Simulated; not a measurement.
# CdS (Greenockite): band edges against volume

How do the gap and the masses of CdS (Greenockite) follow its volume? The cell was relaxed beforehand at this level; its volume lies 1.2 % over that of the starting entry.

Calculated with an electronic-structure code; DFT r2SCAN, scalar-relativistic, plane waves, PAW; PAW set soft_1.

The database entry behind the starting cell differs from later determinations by our own check (about 0.35 % long), so it need not match the best structure at ambient conditions.

### 1. The starting structure

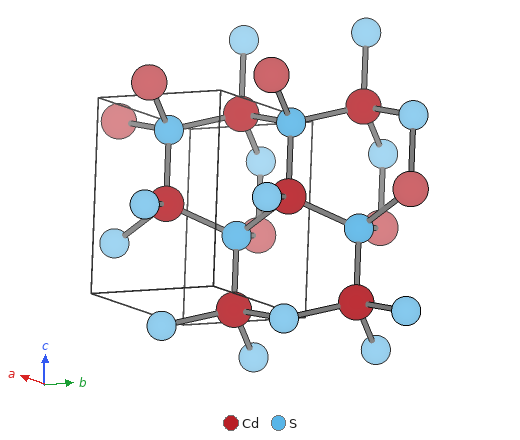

The cell as given, from a free direction (cadmium red, sulfur blue). 1×2×1 cells are drawn. Some periodic images of atoms are drawn too.

### 2. Tight relaxation

The runs that follow take small differences, which need a base closer to rest than an ordinary relaxation gives.

Contents of input.yaml:

```yaml
crystal:
  lattice:
    - [4.1649802156, 0.0, 0.0]
    - [-2.0824901078, 3.606978673, 0.0]
    - [0.0, 0.0, 6.767119424]
  atoms:
    - { symbol: Cd, position: [0.3333333333, 0.6666666667, -0.0009648008] }
    - { symbol: Cd, position: [0.6666666667, 0.3333333333, 0.4990351992] }
    - { symbol: S, position: [0.3333333333, 0.6666666667, 0.3759648008] }
    - { symbol: S, position: [0.6666666667, 0.3333333333, 0.8759648008] }
kpoints:
  mp_grid: { grid: [6, 6, 4] }
hamiltonian:
  xc: r2scan
  pseudopotentials: { kind: paw, paw: { folder: soft_1 } }
scf:
  occupations: { method: fixed }
output:
  forces: true
  stress: true
  eigenvalues: true
relax:
  adjacent_minimum: "off"
  f_tol: 0.001
  max_steps: 60
  cell: { stress_tol: 0.01 }
```

Command:

```
> dft run input.yaml --threads 8 --pin off --max-ram 16384MiB --backend cpu --events-out ev --progress --plain --runs-dir out
```

Numbers of over 12 decimals in the logs are rounded to 6 here.

The program printed:

```text
Engine: dft, aarch64-unknown-linux-gnu
Pseudopotentials: kind: paw
Pseudopotential: Cd, paw, valence charge 20, recommended cutoff 500 eV (meta_gga), soft_1/Cd.paw
Pseudopotential: S, paw, valence charge 6, recommended cutoff 500 eV (meta_gga), soft_1/S.paw
Functional definition: r2SCAN
  parameter k0 = 0.174
  parameter k1 = 0.065
  parameter a1 = 4.9479
[...]
cell:  # Å, volume = 101.6624 Å³
    - [4.164980, 0.0, 0.0]
    - [-2.082490, 3.606979, 0.0]
    - [0.0, 0.0, 6.767119424]
  atoms:
    - { symbol: Cd, position: [0.333333, 0.666667, -0.0009648008] }
    - { symbol: Cd, position: [0.666667, 0.333333, 0.4990351992] }
    - { symbol: S, position: [0.333333, 0.666667, 0.3759648008] }
    - { symbol: S, position: [0.666667, 0.333333, 0.8759648008] }
[key lines of the parts left out:]
SCF converged after 7 iterations
Free energy (F): -18351.349395 eV
Fermi energy:    6.304320 eV
P = ⅓ Tr σ = 0.0011 GPa (0.011 kbar)
```

Wall time 4.5 s (8 threads of Arm Neoverse V2, shared host); peak memory 0.63 GiB; 32 s of CPU time.

Little changed from the start: no atom moved by 0.005 Å and no cell edge by 0.1 %.

Numbers from this step:

* free energy: -18351.3494 eV
* pressure: 0.001117 GPa
* energy per atom: -4587.8373 eV
* volume per atom: 25.42 Å³/atom
* VBM k: 0, 0, 0
* CBM k: 0, 0, 0
* gap on the ground-state mesh: 1.627 eV
* direct gap on the ground-state mesh: 1.627 eV

### 3. Cell, V/V0 = 1

Only what the input leaves free is relaxed, among it some of the cell's degrees of freedom.

The unstrained member of the series.

input.yaml, as its differences from that of step 2:

```diff
@@ -16,3 +16,3 @@
 scf:
-  occupations: { method: fixed }
+  occupations: { method: gaussian, width: 0.02 }
 output:
@@ -25,2 +25,2 @@
   max_steps: 60
-  cell: { stress_tol: 0.01 }
+  cell: { stress_tol: 0.02, fix: [volume] }
```

The program printed:

```text
[...]
Crystal: 4 atoms, lattice volume = 101.662 Å³
Basis set: ecut = 500 eV, 2575 PW (Γ), exchange–correlation on 128×128×200 points (64 copies of the dense FFT grid, shifted against one another)
Bands: 32, of which v1, the nominal top of the filled ones, is band 26 counted from 1 (25 counted from 0)
Symmetry: 12 space group operations
[...]
--- Relaxed structure (1 steps of the walk, 1 accepted, 1 SCFs on fresh bases) ---
[...]
cell:  # Å, volume = 101.6624 Å³
    - [4.164980, 0.0, 0.0]
    - [-2.082490, 3.606979, 0.0]
    - [0.0, 0.0, 6.767119424]
  atoms:
    - { symbol: Cd, position: [0.333333, 0.666667, -0.0009648008] }
    - { symbol: Cd, position: [0.666667, 0.333333, 0.4990351992] }
    - { symbol: S, position: [0.333333, 0.666667, 0.3759648008] }
    - { symbol: S, position: [0.666667, 0.333333, 0.8759648008] }
[key lines of the parts left out:]
SCF converged after 5 iterations
Free energy (F): -18351.349395 eV
Fermi energy:    7.117839 eV
P = ⅓ Tr σ = 0.0011 GPa (0.011 kbar)
```

It took 4.3 s on 8 threads; peak memory 0.64 GiB; 31 s of CPU time.

Little changed from the start: no atom moved by 0.005 Å and no cell edge by 0.1 %.

The pressure is 0.00 GPa.

### 4. Band edges, V/V0 = 1

The curvature is taken from levels at small steps around each extremum, in 13 directions and at two step lengths.

input.yaml, the sections that differ from step 3:

```yaml
scf:
  occupations: { method: gaussian, width: 0.01 }
  n_extra_bands: 10
output:
  eigenvalues: true
  eigenstates:
    kpoints:
      - [0.0, 0.0, 0.0]
      - [0.005303018, -0.002651509, 0.0]
      - [0.0, 0.004592548, 0.0]
      - [0.0, 0.0, 0.008616164]
      - [0.0037498, 0.001372522, 0.0]
      - [0.0037498, -0.005122322, 0.0]
      - [0.0037498, -0.0018749, 0.006092548]
      - [0.0037498, -0.0018749, -0.006092548]
      [... 98 more points cut here ...]
checkpoint:
  read: start.run
  write: ck
  compress: false
  write_wavefunctions: false
  write_every: 100000
# crystal, kpoints, hamiltonian: as in step 3
# relax: removed
```

The program printed:

```text
[...]
Crystal: 4 atoms, lattice volume = 101.662 Å³
Basis set: ecut = 500 eV, 2575 PW (Γ), exchange–correlation on 128×128×200 points (64 copies of the dense FFT grid, shifted against one another)
Bands: 36, of which v1, the nominal top of the filled ones, is band 26 counted from 1 (25 counted from 0)
Symmetry: 12 space group operations
[...]
k-points: 21 of 144 (time reversal used)
[...]
--- Band table (eV; the first three rows and the last of 21) ---
  k-point 0: bands = [... 22 lower, 5.5637, 6.2654, 6.3043, 6.3043, 7.9312, 9.5250, 13.2780, 13.2780, ... 6 higher]
  k-point 1: bands = [... 22 lower, 5.6666, 5.6666, 6.1899, 6.1899, 8.7673, 9.6007, 13.0880, 13.3387, ... 6 higher]
  k-point 2: bands = [... 22 lower, 5.9225, 5.9225, 5.9225, 5.9225, 9.5663, 9.5663, 12.8996, 12.8996, ... 6 higher]
  k-point 20: bands = [... 22 lower, 3.9101, 3.9101, 5.2116, 5.2116, 11.1512, 11.1512, 12.7144, 12.7144, ... 6 higher]
[key lines of the parts left out:]
SCF converged after 3 iterations
Free energy (F): -18351.349395 eV
Fermi energy:    7.117775 eV
```

The job ended after 8.1 s (8 threads; peak memory 0.74 GiB).

Principal masses from central differences at 0.008 and 0.03 1/Å; none where several bands meet, where no mass tensor could be fitted or where the gap at the point is too small for a parabola. Band extrema:

| band | point | k1 | k2 | k3 | valleys in the zone | degeneracy | E - E_VBM (eV) | direct gap there (eV) | m1 (m_e) | m2 (m_e) | m3 (m_e) | DOS mass of one valley (m_e) | conductivity mass (m_e) | non-parabolicity (1/eV) |
| --- | --- | --- | --- | --- | --- | --- | --- | --- | --- | --- | --- | --- | --- | --- |
| conduction | Γ | 0 | 0 | 0 | 1 | 1 | 1.627 | 1.627 | 0.149 | 0.16 | 0.16 | 0.156 | 0.156 | - |
| valence | Γ | 0 | 0 | 0 | 1 | 2 | 0 | 1.627 | - | - | - | - | - | - |

The gap is 1.627 eV.

### 5. Cell, V/V0 = 0.98

The volume is imposed; shape and ions relax where symmetry leaves them free.

The cell differs from the one that the last finished run ended in (a 4.165 → 4.137 Å, b 4.165 → 4.137 Å, c 6.767 → 6.722 Å).

Contents of input.yaml:

```yaml
crystal:
  lattice:
    - [4.137026486, 0.0, 0.0]
    - [-2.068513243, 3.582770033, 0.0]
    - [0.0, 0.0, 6.7217011466]
  atoms:
    - { symbol: Cd, position: [0.3333333333, 0.6666666667, -0.0009648008] }
    - { symbol: Cd, position: [0.6666666667, 0.3333333333, 0.4990351992] }
    - { symbol: S, position: [0.3333333333, 0.6666666667, 0.3759648008] }
    - { symbol: S, position: [0.6666666667, 0.3333333333, 0.8759648008] }
kpoints:
  mp_grid: { grid: [6, 6, 4] }
hamiltonian:
  xc: r2scan
  pseudopotentials: { kind: paw, paw: { folder: soft_1 } }
scf:
  occupations: { method: gaussian, width: 0.02 }
output:
  forces: true
  stress: true
  eigenvalues: true
relax:
  adjacent_minimum: "off"
  f_tol: 0.001
  max_steps: 60
  cell: { stress_tol: 0.02, fix: [volume] }
```

The program printed:

```text
[...]
Crystal: 4 atoms, lattice volume = 99.629 Å³
Basis set: ecut = 500 eV, 2539 PW (Γ), exchange–correlation on 128×128×200 points (64 copies of the dense FFT grid, shifted against one another)
Bands: 32, of which v1, the nominal top of the filled ones, is band 26 counted from 1 (25 counted from 0)
Symmetry: 12 space group operations
[...]
--- Relaxed structure (2 steps of the walk, 2 accepted, 1 SCFs on fresh bases) ---
[...]
cell:  # Å, volume = 99.6292 Å³
    - [4.136981, 0, 0]
    - [-2.068490, 3.582730, 0]
    - [0, 0, 6.721850]
  atoms:
    - { symbol: Cd, position: [0.333333, 0.666667, -0.000951791] }
    - { symbol: Cd, position: [0.666667, 0.333333, 0.499048] }
    - { symbol: S, position: [0.333333, 0.666667, 0.375952] }
    - { symbol: S, position: [0.666667, 0.333333, 0.875952] }
[key lines of the parts left out:]
SCF converged after 5 iterations
Free energy (F): -18351.341442 eV
Fermi energy:    7.424312 eV
P = ⅓ Tr σ = 1.2760 GPa (12.760 kbar)
```

It took 5.8 s on 8 threads; peak memory 0.65 GiB.

Little changed from the start: no atom moved by 0.005 Å and no cell edge by 0.1 %.

The pressure is 1.28 GPa.

### 6. Band edges, V/V0 = 0.98

Contents of input.yaml:

```yaml
crystal:
  lattice:
    - [4.1369806897, 0.0, 0.0]
    - [-2.0684903448, 3.5827303722, 0.0]
    - [0.0, 0.0, 6.7218499657]
  atoms:
    - { symbol: Cd, position: [0.3333333333, 0.6666666667, -0.0009517907] }
    - { symbol: Cd, position: [0.6666666667, 0.3333333333, 0.4990482093] }
    - { symbol: S, position: [0.3333333333, 0.6666666667, 0.3759517907] }
    - { symbol: S, position: [0.6666666667, 0.3333333333, 0.8759517907] }
kpoints:
  mp_grid: { grid: [6, 6, 4] }
hamiltonian:
  xc: r2scan
  pseudopotentials: { kind: paw, paw: { folder: soft_1 } }
scf:
  occupations: { method: gaussian, width: 0.01 }
  n_extra_bands: 10
output:
  eigenvalues: true
  eigenstates:
    kpoints:
      - [0.0, 0.0, 0.0]
      - [0.005267367, -0.002633684, 0.0]
      - [0.0, 0.004561674, 0.0]
      - [0.0, 0.0, 0.008558525]
      - [0.003724591, 0.001363295, 0.0]
      - [0.003724591, -0.005087886, 0.0]
      - [0.003724591, -0.001862296, 0.006051791]
      - [0.003724591, -0.001862296, -0.006051791]
      [... 98 more points cut here ...]
checkpoint:
  read: start.run
  write: ck
  compress: false
  write_wavefunctions: false
  write_every: 100000
```

The program printed:

```text
[...]
Crystal: 4 atoms, lattice volume = 99.629 Å³
Basis set: ecut = 500 eV, 2539 PW (Γ), exchange–correlation on 128×128×200 points (64 copies of the dense FFT grid, shifted against one another)
Bands: 36, of which v1, the nominal top of the filled ones, is band 26 counted from 1 (25 counted from 0)
Symmetry: 12 space group operations
[...]
k-points: 21 of 144 (time reversal used)
[...]
--- Band table (eV; the first three rows and the last of 21) ---
  k-point 0: bands = [... 22 lower, 5.8166, 6.5435, 6.5861, 6.5861, 8.2624, 9.8359, 13.5568, 13.5568, ... 6 higher]
  k-point 1: bands = [... 22 lower, 5.9234, 5.9234, 6.4671, 6.4671, 9.1027, 9.9151, 13.3697, 13.6171, ... 6 higher]
  k-point 2: bands = [... 22 lower, 6.1891, 6.1891, 6.1891, 6.1891, 9.8963, 9.8963, 13.2056, 13.2056, ... 6 higher]
  k-point 20: bands = [... 22 lower, 4.1049, 4.1049, 5.4494, 5.4494, 11.4745, 11.4745, 12.9977, 12.9977, ... 6 higher]
[key lines of the parts left out:]
SCF converged after 3 iterations
Free energy (F): -18351.341442 eV
Fermi energy:    7.424249 eV
```

Run time: 7.8 s. Hardware: 8 threads; peak memory 0.74 GiB; 60 s of CPU time.

Principal masses from central differences at 0.008 and 0.03 1/Å; none where several bands meet, where no mass tensor could be fitted or where the gap at the point is too small for a parabola. Band extrema:

| band | point | k1 | k2 | k3 | valleys in the zone | degeneracy | E - E_VBM (eV) | direct gap there (eV) | m1 (m_e) | m2 (m_e) | m3 (m_e) | DOS mass of one valley (m_e) | conductivity mass (m_e) | non-parabolicity (1/eV) |
| --- | --- | --- | --- | --- | --- | --- | --- | --- | --- | --- | --- | --- | --- | --- |
| conduction | Γ | 0 | 0 | 0 | 1 | 1 | 1.676 | 1.676 | 0.151 | 0.162 | 0.162 | 0.158 | 0.158 | - |
| valence | Γ | 0 | 0 | 0 | 1 | 2 | 0 | 1.676 | - | - | - | - | - | - |

The gap is 1.676 eV, +49 meV against the first member of the series.

### 7. Cell, V/V0 = 1.02

The cell differs from the one that the last finished run ended in (a 4.137 → 4.193 Å, b 4.137 → 4.193 Å, c 6.722 → 6.812 Å).

Contents of input.yaml:

```yaml
crystal:
  lattice:
    - [4.1925636699, 0.0, 0.0]
    - [-2.096281835, 3.6308666451, 0.0]
    - [0.0, 0.0, 6.8119360905]
  atoms:
    - { symbol: Cd, position: [0.3333333333, 0.6666666667, -0.0009648008] }
    - { symbol: Cd, position: [0.6666666667, 0.3333333333, 0.4990351992] }
    - { symbol: S, position: [0.3333333333, 0.6666666667, 0.3759648008] }
    - { symbol: S, position: [0.6666666667, 0.3333333333, 0.8759648008] }
kpoints:
  mp_grid: { grid: [6, 6, 4] }
hamiltonian:
  xc: r2scan
  pseudopotentials: { kind: paw, paw: { folder: soft_1 } }
scf:
  occupations: { method: gaussian, width: 0.02 }
output:
  forces: true
  stress: true
  eigenvalues: true
relax:
  adjacent_minimum: "off"
  f_tol: 0.001
  max_steps: 60
  cell: { stress_tol: 0.02, fix: [volume] }
```

The program printed:

```text
[...]
Crystal: 4 atoms, lattice volume = 103.696 Å³
Basis set: ecut = 500 eV, 2635 PW (Γ), exchange–correlation on 128×128×200 points (64 copies of the dense FFT grid, shifted against one another)
Bands: 32, of which v1, the nominal top of the filled ones, is band 26 counted from 1 (25 counted from 0)
Symmetry: 12 space group operations
[...]
--- Relaxed structure (2 steps of the walk, 2 accepted, 1 SCFs on fresh bases) ---
[...]
cell:  # Å, volume = 103.6956 Å³
    - [4.192772, 2.8868904946061792e-11, 0]
    - [-2.096386, 3.631047, 0]
    - [0, 0, 6.811259]
  atoms:
    - { symbol: Cd, position: [0.333333, 0.666667, -0.000991735] }
    - { symbol: Cd, position: [0.666667, 0.333333, 0.499008] }
    - { symbol: S, position: [0.333333, 0.666667, 0.375992] }
    - { symbol: S, position: [0.666667, 0.333333, 0.875992] }
[key lines of the parts left out:]
SCF converged after 5 iterations
Free energy (F): -18351.342009 eV
Fermi energy:    6.824083 eV
P = ⅓ Tr σ = -1.1419 GPa (-11.419 kbar)
```

It took 6 s on 8 threads; peak memory 0.64 GiB; 43 s of CPU time.

Little changed from the start: no atom moved by 0.005 Å and no cell edge by 0.1 %.

The pressure is -1.14 GPa.

### 8. Band edges, V/V0 = 1.02

Contents of input.yaml:

```yaml
crystal:
  lattice:
    - [4.1927720191, 0.0, 0.0]
    - [-2.0963860096, 3.6310470808, 0.0]
    - [0.0, 0.0, 6.8112591034]
  atoms:
    - { symbol: Cd, position: [0.3333333333, 0.6666666667, -0.0009917349] }
    - { symbol: Cd, position: [0.6666666667, 0.3333333333, 0.4990082651] }
    - { symbol: S, position: [0.3333333333, 0.6666666667, 0.3759917349] }
    - { symbol: S, position: [0.6666666667, 0.3333333333, 0.8759917349] }
kpoints:
  mp_grid: { grid: [6, 6, 4] }
hamiltonian:
  xc: r2scan
  pseudopotentials: { kind: paw, paw: { folder: soft_1 } }
scf:
  occupations: { method: gaussian, width: 0.01 }
  n_extra_bands: 10
output:
  eigenvalues: true
  eigenstates:
    kpoints:
      - [0.0, 0.0, 0.0]
      - [0.005338403, -0.002669202, 0.0]
      - [0.0, 0.004623193, 0.0]
      - [0.0, 0.0, 0.008672364]
      - [0.003774821, 0.00138168, 0.0]
      - [0.003774821, -0.005156501, 0.0]
      - [0.003774821, -0.001887411, 0.006132288]
      - [0.003774821, -0.001887411, -0.006132288]
      [... 98 more points cut here ...]
checkpoint:
  read: start.run
  write: ck
  compress: false
  write_wavefunctions: false
  write_every: 100000
```

The program printed:

```text
[...]
Crystal: 4 atoms, lattice volume = 103.696 Å³
Basis set: ecut = 500 eV, 2635 PW (Γ), exchange–correlation on 128×128×200 points (64 copies of the dense FFT grid, shifted against one another)
Bands: 36, of which v1, the nominal top of the filled ones, is band 26 counted from 1 (25 counted from 0)
Symmetry: 12 space group operations
[...]
k-points: 21 of 144 (time reversal used)
[...]
--- Band table (eV; the first three rows and the last of 21) ---
  k-point 0: bands = [... 22 lower, 5.3215, 5.9998, 6.0349, 6.0349, 7.6130, 9.2247, 13.0090, 13.0090, ... 6 higher]
  k-point 1: bands = [... 22 lower, 5.4208, 5.4208, 5.9249, 5.9249, 8.4450, 9.2969, 12.8168, 13.0700, ... 6 higher]
  k-point 2: bands = [... 22 lower, 5.6675, 5.6675, 5.6675, 5.6675, 9.2479, 9.2479, 12.6056, 12.6056, ... 6 higher]
  k-point 20: bands = [... 22 lower, 3.7235, 3.7235, 4.9846, 4.9846, 10.8386, 10.8386, 12.4422, 12.4422, ... 6 higher]
[key lines of the parts left out:]
SCF converged after 3 iterations
Free energy (F): -18351.342009 eV
Fermi energy:    6.824016 eV
```

It took 8 s on 8 threads; peak memory 0.75 GiB.

Principal masses from central differences at 0.008 and 0.03 1/Å; none where several bands meet, where no mass tensor could be fitted or where the gap at the point is too small for a parabola. Band extrema:

| band | point | k1 | k2 | k3 | valleys in the zone | degeneracy | E - E_VBM (eV) | direct gap there (eV) | m1 (m_e) | m2 (m_e) | m3 (m_e) | DOS mass of one valley (m_e) | conductivity mass (m_e) | non-parabolicity (1/eV) |
| --- | --- | --- | --- | --- | --- | --- | --- | --- | --- | --- | --- | --- | --- | --- |
| conduction | Γ | 0 | 0 | 0 | 1 | 1 | 1.578 | 1.578 | 0.146 | 0.157 | 0.157 | 0.154 | 0.153 | - |
| valence | Γ | 0 | 0 | 0 | 1 | 2 | 0 | 1.578 | - | - | - | - | - | - |

The gap is 1.578 eV, -49 meV against the first member of the series.

### 9. Cell, V/V0 = 0.96

The cell differs from the one that the last finished run ended in (a 4.193 → 4.109 Å, b 4.193 → 4.109 Å, c 6.811 → 6.676 Å).

Contents of input.yaml:

```yaml
crystal:
  lattice:
    - [4.1086897988, 0.0, 0.0]
    - [-2.0543448994, 3.5582297421, 0.0]
    - [0.0, 0.0, 6.6756606528]
  atoms:
    - { symbol: Cd, position: [0.3333333333, 0.6666666667, -0.0009648008] }
    - { symbol: Cd, position: [0.6666666667, 0.3333333333, 0.4990351992] }
    - { symbol: S, position: [0.3333333333, 0.6666666667, 0.3759648008] }
    - { symbol: S, position: [0.6666666667, 0.3333333333, 0.8759648008] }
kpoints:
  mp_grid: { grid: [6, 6, 4] }
hamiltonian:
  xc: r2scan
  pseudopotentials: { kind: paw, paw: { folder: soft_1 } }
scf:
  occupations: { method: gaussian, width: 0.02 }
output:
  forces: true
  stress: true
  eigenvalues: true
relax:
  adjacent_minimum: "off"
  f_tol: 0.001
  max_steps: 60
  cell: { stress_tol: 0.02, fix: [volume] }
```

The program printed:

```text
[...]
Crystal: 4 atoms, lattice volume = 97.596 Å³
Basis set: ecut = 500 eV, 2539 PW (Γ), exchange–correlation on 120×120×200 points (64 copies of the dense FFT grid, shifted against one another)
Bands: 32, of which v1, the nominal top of the filled ones, is band 26 counted from 1 (25 counted from 0)
Symmetry: 12 space group operations
[...]
--- Relaxed structure (3 steps of the walk, 3 accepted, 1 SCFs on fresh bases) ---
[...]
cell:  # Å, volume = 97.5959 Å³
    - [4.108158, 0.0, 0]
    - [-2.054079, 3.557770, 0]
    - [0, 0, 6.677388]
  atoms:
    - { symbol: Cd, position: [0.333333, 0.666667, -0.000881057] }
    - { symbol: Cd, position: [0.666667, 0.333333, 0.499119] }
    - { symbol: S, position: [0.333333, 0.666667, 0.375881] }
    - { symbol: S, position: [0.666667, 0.333333, 0.875881] }
[key lines of the parts left out:]
SCF converged after 5 iterations
Free energy (F): -18351.316367 eV
Fermi energy:    7.744410 eV
P = ⅓ Tr σ = 2.6983 GPa (26.983 kbar)
```

Elapsed: 7.3 s, on 8 threads; peak memory 0.63 GiB.

Little changed from the start: no atom moved by 0.005 Å and no cell edge by 0.1 %.

The pressure is 2.70 GPa.

(Continued in part 2 of 3.)

[Launcher and loader lines and one remark on files are left out of these logs.]

[Logs are printed without paths, hosts, clocks, repeated set-up lines and the standing remarks that a program may print on its own settings, such as how far it seeks lower states.]

[Hosts, paths, dates, database ids (printed as entryN), source tags and the programs' standing remarks are cut or masked in the printed files.]
